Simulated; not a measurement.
# C6H5Cl3Sn: one molecule under many settings

How do the results and run time of C6H5Cl3Sn respond when the settings are drawn wide?

Program: an electronic-structure code, Gaussian basis. Level of theory: the settings change from run to run. These are calculated values, not measurements.

## (1) The geometry

An earlier PBE0-D4 in a triple-zeta def2 set relaxation fixed the geometry. Sn takes a core potential in def2 sets; no spin-orbit term is included.

SMILES `[Cl][Sn]([Cl])([Cl])[c]1ccccc1`, 15 atoms, charge 0, spin multiplicity 1.

Atoms are counted from 1 here; the program's logs count them from 0.

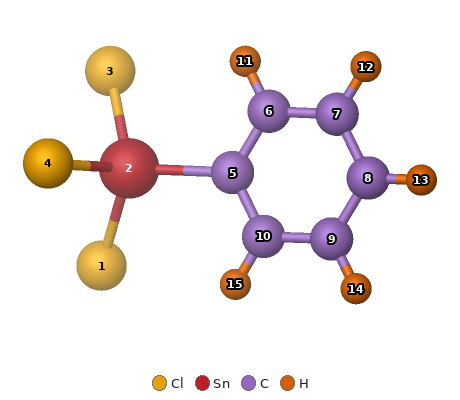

The structure; chlorine amber, tin red, carbon purple, hydrogen orange; atoms are numbered from 1 in the order of the file.

Geometry (Å):

```mol
C6H5Cl3Sn
  3D, bonds by distance, orders not assigned

 15 15  0  0  0  0  0  0  0  0999 V2000
   -1.0611   -3.5212   -1.5968 Cl  0  0
    0.1956   -1.6179   -1.9606 Sn  0  0
    2.3936   -2.2366   -2.3077 Cl  0  0
   -0.5405   -0.7486   -3.9690 Cl  0  0
    0.0342   -0.2875   -0.3390 C   0  0
    1.0906    0.5655   -0.0399 C   0  0
    0.9759    1.4478    1.0241 C   0  0
   -0.1853    1.4747    1.7823 C   0  0
   -1.2356    0.6194    1.4834 C   0  0
   -1.1297   -0.2661    0.4213 C   0  0
    2.0050    0.5428   -0.6228 H   0  0
    1.7977    2.1133    1.2617 H   0  0
   -0.2710    2.1646    2.6138 H   0  0
   -2.1404    0.6382    2.0797 H   0  0
   -1.9508   -0.9391    0.1988 H   0  0
  1  2  8  0
  2  3  8  0
  2  4  8  0
  2  5  8  0
  5  6  8  0
  6  7  8  0
  7  8  8  0
  8  9  8  0
  9 10  8  0
  6 11  8  0
  7 12  8  0
  8 13  8  0
  9 14  8  0
 10 15  8  0
  5 10  8  0
M  END
```

## (2) B3LYP5/x2c-TZVPPall

This run has unrestricted orbitals, relativity set to none.

in.yaml

```yaml
crystal:
  periodic: [false, false, false]
  atoms:
    - {symbol: Cl, position_ang: [-1.061120, -3.521207, -1.596830]}
    - {symbol: Sn, position_ang: [0.195613, -1.617874, -1.960582]}
    - {symbol: Cl, position_ang: [2.393581, -2.236554, -2.307696]}
    - {symbol: Cl, position_ang: [-0.540527, -0.748590, -3.968994]}
    - {symbol: C, position_ang: [0.034180, -0.287521, -0.339048]}
    - {symbol: C, position_ang: [1.090563, 0.565532, -0.039865]}
    - {symbol: C, position_ang: [0.975938, 1.447789, 1.024068]}
    - {symbol: C, position_ang: [-0.185271, 1.474675, 1.782265]}
    - {symbol: C, position_ang: [-1.235591, 0.619396, 1.483445]}
    - {symbol: C, position_ang: [-1.129661, -0.266124, 0.421312]}
    - {symbol: H, position_ang: [2.005027, 0.542755, -0.622798]}
    - {symbol: H, position_ang: [1.797659, 2.113281, 1.261698]}
    - {symbol: H, position_ang: [-0.270997, 2.164643, 2.613776]}
    - {symbol: H, position_ang: [-2.140411, 0.638157, 2.079702]}
    - {symbol: H, position_ang: [-1.950783, -0.939059, 0.198848]}
basis:
  gaussian: {orbitals: x2c-TZVPPall}
magnetization: {spin_polarized: true, initial_magnetization: 0}
hamiltonian: {xc: {name: B3LYP5}, pseudopotentials: {relativity: none}}
```

Launch:

```sh
$ dft run in.yaml --threads 4 --pin off --events-out ev --progress --plain --max-ram 46080MiB --backend cuda --devices 0, --max-vram 37GiB
```

Log:

```text
Functional definition: B3LYP5
  name "B3LYP5"
  cite "Stephens, Devlin, Chabalowski & Frisch, J. Phys. Chem. 98, 11623 (1994) doi:10.1021/j100096a001"
  cite "Becke, Phys. Rev. A 38, 3098 (1988) doi:10.1103/PhysRevA.38.3098"
  cite "Lee, Yang & Parr, Phys. Rev. B 37, 785 (1988) doi:10.1103/PhysRevB.37.785"
  cite "Vosko, Wilk & Nusair, Can. J. Phys. 58, 1200 (1980) doi:10.1139/p80-159"
  parameter a0 = 0.2
  parameter ax = 0.72
  parameter ac = 0.81
  exchange = (1 - a0 - ax)*slater_x + ax*b88_x + a0*exact_x
  correlation = (1 - ac)*vwn5_c + ac*lyp_c
2907 factors; their error is unknown
mean field evaluation 1: about -204600.2119 eV, gradient 5.2e1 eV
mean field evaluation 2: about -204579.5231 eV, gradient 8.3e1 eV
mean field evaluation 4: about -204613.7091 eV, gradient 4.7e0 eV
mean field evaluation 8: about -204613.7947 eV, gradient 1.9e-1 eV
mean field evaluation 16: about -204614.1948 eV, gradient 9.9e-3 eV
mean field -204614.19480954 eV, -7519.4329667680 hartree, gradient 2.6e-5 eV, S^2 0.000000; 0 other end points of the search recorded, 0 dependent functions left out
reference -204614.19518014 eV, -7519.4329803873 hartree; 71, 71 occupied and 371, 371 virtual orbitals, 2907 factors
WARN: the results are in doubt because the basis set is contracted for relativity, which is off
Total energy: -204614.19518014 eV, -7519.4329803873 hartree
In doubt: the basis set is contracted for relativity, which is off
```

It took 4.9 s on 1 × H100 (card shared with other runs) with 4 threads of AMD EPYC 7R13, shared host; peak host memory 1.1 GiB.

⟨S²⟩ 0.000. The log holds a warning on this run.

## (3) B2PLYP/def2-TZVPP

This run has relativity set to scalar.

Edit in.yaml of step 2 so:

```diff
@@ -19,4 +19,3 @@
 basis:
-  gaussian: {orbitals: x2c-TZVPPall}
-magnetization: {spin_polarized: true, initial_magnetization: 0}
-hamiltonian: {xc: {name: B3LYP5}, pseudopotentials: {relativity: none}}
+  gaussian: {orbitals: def2-TZVPP}
+hamiltonian: {xc: {name: B2PLYP}, pseudopotentials: {relativity: scalar}}
```

The command is unchanged.

Log (excerpt; [...] marks lines left out):

```text
Functional definition: B2PLYP
  name "B2PLYP"
  cite "Grimme, J. Chem. Phys. 124, 034108 (2006) doi:10.1063/1.2148954"
  cite "Becke, Phys. Rev. A 38, 3098 (1988) doi:10.1103/PhysRevA.38.3098"
  cite "Lee, Yang & Parr, Phys. Rev. B 37, 785 (1988) doi:10.1103/PhysRevB.37.785"
[...]
2766 factors; integrals over basis functions are off by at most 9.2e-4 eV
[...]
mean field -49776.82241578 eV, -1829.2644838378 hartree, gradient 1.8e-6 eV, S^2 0.000000; 0 other end points of the search recorded, 0 dependent functions left out
25 core orbitals not correlated: weight in the atoms' cores, before any rotation towards them, 1.000 or more for the frozen orbitals, at most 0.000 for the correlated occupied ones
reference -49776.82264939 eV, -1829.2644924227 hartree; 32, 32 occupied and 375, 375 virtual orbitals, 2766 factors
second order -60.12115865 eV of doubles, -0.00000000 eV of singles
Total energy: -49793.05536222 eV, -1829.8610336165 hartree
Relativity: scalar
```

Run time: 3.7 s. Hardware: 1 × H100 (card shared with other runs) with 4 threads of AMD EPYC 7R13, shared host; peak host memory 2.1 GiB.

## (4) PBE0/def2-TZVP

Options: charge +1, multiplicity 2, high accuracy.

Edit in.yaml of step 3 so:

```diff
@@ -19,3 +19,6 @@
 basis:
-  gaussian: {orbitals: def2-TZVPP}
-hamiltonian: {xc: {name: B2PLYP}, pseudopotentials: {relativity: scalar}}
+  gaussian: {orbitals: def2-TZVP}
+total_charge: 1
+magnetization: {spin_polarized: true, initial_magnetization: 1}
+hamiltonian: {xc: {name: PBE0}}
+accuracy: high
```

The command is unchanged.

Log (excerpt; [...] marks lines left out):

```text
Functional definition: PBE0
  name "PBE0"
  cite "Adamo & Barone, J. Chem. Phys. 110, 6158 (1999) doi:10.1063/1.478522"
  cite "Perdew, Burke & Ernzerhof, Phys. Rev. Lett. 77, 3865 (1996) doi:10.1103/PhysRevLett.77.3865"
  parent pbe
[...]
6763 factors; integrals over basis functions are off by at most 1.3e-7 eV
[...]
mean field -49680.69696522 eV, -1825.7319386859 hartree, gradient 1.4e-8 eV, S^2 0.765799; 10 other end points of the search recorded, 0 dependent functions left out
reference -49680.69696905 eV, -1825.7319388267 hartree; 57, 56 occupied and 320, 321 virtual orbitals, 6763 factors
Total energy: -49680.69696905 eV, -1825.7319388267 hartree
```

Wall time 37 s (1 × H100 (card shared with other runs) with 4 threads of AMD EPYC 7R13, shared host); peak host memory 1.8 GiB.

⟨S²⟩ 0.766.

## (5) PBEsol/def2-TZVP

Options: multiplicity 3.

Edit in.yaml of step 4 so:

```diff
@@ -20,5 +20,3 @@
   gaussian: {orbitals: def2-TZVP}
-total_charge: 1
-magnetization: {spin_polarized: true, initial_magnetization: 1}
-hamiltonian: {xc: {name: PBE0}}
-accuracy: high
+magnetization: {spin_polarized: true, initial_magnetization: 2}
+hamiltonian: {xc: {name: PBEsol}}
```

Same command.

Log (excerpt; [...] marks lines left out):

```text
Functional definition: PBEsol
  name "PBEsol"
  cite "Perdew et al., Phys. Rev. Lett. 100, 136406 (2008) doi:10.1103/PhysRevLett.100.136406"
  cite "Perdew, Burke & Ernzerhof, Phys. Rev. Lett. 77, 3865 (1996) doi:10.1103/PhysRevLett.77.3865"
  parent pbesol
[...]
2456 factors; their error is unknown
[...]
mean field -49593.33221455 eV, -1822.5213433170 hartree, gradient 8.5e-6 eV, S^2 2.017423; 8 other end points of the search recorded, 0 dependent functions left out
reference -49593.33227101 eV, -1822.5213453917 hartree; 58, 56 occupied and 319, 321 virtual orbitals, 2456 factors
Total energy: -49593.33227101 eV, -1822.5213453917 hartree
```

Run time: 19 s. Hardware: 1 × H100 (card shared with other runs) with 4 threads of AMD EPYC 7R13, shared host; peak host memory 1.2 GiB.

⟨S²⟩ 2.017.

## (6) wB97X-V/STO-3G

Edit in.yaml of step 5 so:

```diff
@@ -19,4 +19,4 @@
 basis:
-  gaussian: {orbitals: def2-TZVP}
-magnetization: {spin_polarized: true, initial_magnetization: 2}
-hamiltonian: {xc: {name: PBEsol}}
+  gaussian: {orbitals: STO-3G}
+hamiltonian: {xc: {name: wB97X-V}}
+output: {forces: true}
```

Launch:

```sh
$ dft run in.yaml --threads 4 --pin off --events-out ev --progress --plain --max-ram 46080MiB --backend cpu
```

Log (excerpt; [...] marks lines left out):

```text
Functional definition: wB97X-V
  name "wB97X-V"
  cite "Mardirossian & Head-Gordon, Phys. Chem. Chem. Phys. 16, 9904 (2014) doi:10.1039/C3CP54374A"
  cite "Becke, J. Chem. Phys. 107, 8554 (1997) doi:10.1063/1.475007"
  cite "Vydrov & Van Voorhis, J. Chem. Phys. 133, 244103 (2010) doi:10.1063/1.3521275"
[...]
      + integral(e_c_pw_opposite_spin*poly(b97_u_opposite, cos0, cos1)) + vv10(b, c)
1153 factors; integrals over basis functions are off by at most 3.3e-5 eV
320 factors; integrals over basis functions are off by at most 9.8e-7 eV
[...]
mean field -205704.16414998 eV, -7559.4886012215 hartree, gradient 8.8e-6 eV, S^2 0.000000; 0 other end points of the search recorded, 0 dependent functions left out
[...]
reference -205704.16414850 eV, -7559.4886011671 hartree; 71, 71 occupied and 18, 18 virtual orbitals, 1153 factors
Total energy: -205704.16414850 eV, -7559.4886011671 hartree
[...]
Atom 5 at     1.090563     0.565532    -0.039865 Å, force     0.093603     0.122905     0.084350 eV/Å
Atom 6 at     0.975938     1.447789     1.024068 Å, force     0.405463     0.271034     0.066370 eV/Å
Atom 7 at    -0.185271     1.474675     1.782265 Å, force    -0.036190     0.273241     0.317714 eV/Å
Atom 8 at    -1.235591     0.619396     1.483445 Å, force    -0.428244    -0.041473     0.239298 eV/Å
Atom 9 at    -1.129661    -0.266124     0.421312 Å, force    -0.112606     0.045711     0.127158 eV/Å
Atom 10 at     2.005027     0.542755    -0.622798 Å, force     0.470497     0.027432    -0.272766 eV/Å
Atom 11 at     1.797659     2.113281     1.261698 Å, force     0.401070     0.354148     0.147444 eV/Å
Atom 12 at    -0.270997     2.164643     2.613776 Å, force    -0.044472     0.352942     0.422374 eV/Å
Atom 13 at    -2.140411     0.638157     2.079702 Å, force    -0.449143     0.035684     0.324067 eV/Å
Atom 14 at    -1.950783    -0.939059     0.198848 Å, force    -0.437917    -0.312914    -0.084088 eV/Å
Dipole moment:    -0.070744     0.563309     0.674948 e Å
```

Wall time 6 s (4 threads of AMD EPYC 7R13, shared host); peak memory 0.99 GiB.

Largest force 2.363 eV/Å, dipole 4.24 D.

## (7) PBEsol/def2-SVPD

This run has atoms shaken by 0.03 Å, D3(BJ) dispersion.

in.yaml

```yaml
crystal:
  periodic: [false, false, false]
  atoms:
    - {symbol: Cl, position_ang: [-1.063409, -3.539088, -1.583366]}
    - {symbol: Sn, position_ang: [0.227423, -1.552099, -2.006573]}
    - {symbol: Cl, position_ang: [2.423774, -2.250821, -2.361101]}
    - {symbol: Cl, position_ang: [-0.520748, -0.761392, -3.958986]}
    - {symbol: C, position_ang: [0.065583, -0.331632, -0.311283]}
    - {symbol: C, position_ang: [1.187493, 0.537060, -0.022066]}
    - {symbol: C, position_ang: [1.057879, 1.497743, 1.054067]}
    - {symbol: C, position_ang: [-0.161809, 1.424259, 1.795020]}
    - {symbol: C, position_ang: [-1.207593, 0.611738, 1.491085]}
    - {symbol: C, position_ang: [-1.170464, -0.256944, 0.399742]}
    - {symbol: H, position_ang: [2.026293, 0.565481, -0.619933]}
    - {symbol: H, position_ang: [1.781861, 2.176491, 1.276761]}
    - {symbol: H, position_ang: [-0.284791, 2.171889, 2.624419]}
    - {symbol: H, position_ang: [-2.101411, 0.612842, 2.082351]}
    - {symbol: H, position_ang: [-1.943015, -0.923744, 0.234714]}
basis:
  gaussian: {orbitals: def2-SVPD}
hamiltonian: {xc: {name: PBEsol}, dispersion: d3bj}
output: {forces: true}
```

Launch:

```sh
$ dft run in.yaml --threads 4 --pin off --events-out ev --progress --plain --max-ram 46080MiB --backend cuda --devices 0, --max-vram 37GiB
```

Log (excerpt; [...] marks lines left out):

```text
Functional definition: PBEsol
  name "PBEsol"
  cite "Perdew et al., Phys. Rev. Lett. 100, 136406 (2008) doi:10.1103/PhysRevLett.100.136406"
  cite "Perdew, Burke & Ernzerhof, Phys. Rev. Lett. 77, 3865 (1996) doi:10.1103/PhysRevLett.77.3865"
  parent pbesol
[...]
2515 factors; their error is unknown
[...]
mean field -49577.92654219 eV, -1821.9551952999 hartree, gradient 4.1e-5 eV, S^2 0.000000; 0 other end points of the search recorded, 0 dependent functions left out
[...]
reference -49577.92660756 eV, -1821.9551977022 hartree; 57, 57 occupied and 216, 216 virtual orbitals, 2515 factors
Total energy: -49578.21705379 eV, -1821.9658714044 hartree
Atom 0 at    -1.063409    -3.539088    -1.583366 Å, force     0.244639     0.429149    -0.110258 eV/Å
Atom 1 at     0.227423    -1.552099    -2.006573 Å, force     0.024773    -1.454762     1.660650 eV/Å
[...]
Atom 5 at     1.187493     0.537060    -0.022066 Å, force    -3.838405     0.706456     2.635758 eV/Å
Atom 6 at     1.057879     1.497743     1.054067 Å, force    -3.862830    -4.430470    -1.722021 eV/Å
Atom 7 at    -0.161809     1.424259     1.795020 Å, force     2.154211     2.466509     0.679989 eV/Å
Atom 8 at    -1.207593     0.611738     1.491085 Å, force    -0.631079    -1.047129    -0.915202 eV/Å
Atom 9 at    -1.170464    -0.256944     0.399742 Å, force     3.703082     1.232415     0.227558 eV/Å
Atom 10 at     2.026293     0.565481    -0.619933 Å, force     2.435543    -0.191981    -1.666170 eV/Å
Atom 11 at     1.781861     2.176491     1.276761 Å, force     2.588295     2.296051     0.763801 eV/Å
Atom 12 at    -0.284791     2.171889     2.624419 Å, force     0.068468    -0.511443    -0.305856 eV/Å
Atom 13 at    -2.101411     0.612842     2.082351 Å, force    -0.886648     0.168824     0.701236 eV/Å
Atom 14 at    -1.943015    -0.923744     0.234714 Å, force    -2.092781    -1.672350    -0.693176 eV/Å
Dipole moment:    -0.063468     0.799889     0.645088 e Å
```

Wall time 2.4 s (1 × H100 (card shared with other runs) with 4 threads of AMD EPYC 7R13, shared host); peak host memory 0.99 GiB.

Largest force 6.125 eV/Å, dipole 4.95 D.

(Continued in part 2 of 2.)
